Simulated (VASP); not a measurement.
# Bands of CdTe along high-symmetry lines, by element

CdTe, cubic, space group F4̄3m (No. 216), with a = 6.552 Å. A rev-vdW-DF2 calculation by VASP (5 × 5 × 5 k-points). The size of the dots shows how much of each state lies on each element, as shares of the weight projected on atoms.

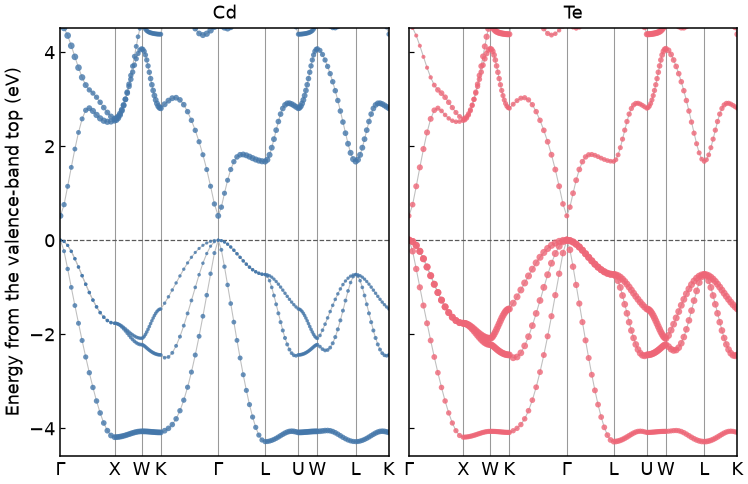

At the valence-band top, at Γ, 84 % of the weight lies on Te and 16 % on Cd. At the conduction-band bottom, at Γ, 58 % of the weight lies on Cd and 42 % on Te. Both band edges lie at Γ on this path. The smallest gap on the path, 0.52 eV, is a vertical one to within 0.01 eV. Spin–orbit coupling is left out; with Te in the crystal it would split and shift some of these bands, gaps included.

Run time: 1.7 min on 2 MPI ranks of AMD EPYC 7R43 (Zen 3), shared host (VASP, SCF and bands, rev-vdW-DF2, CdTe, 2 atoms, k-mesh 5×5×5, cutoff 400 eV).
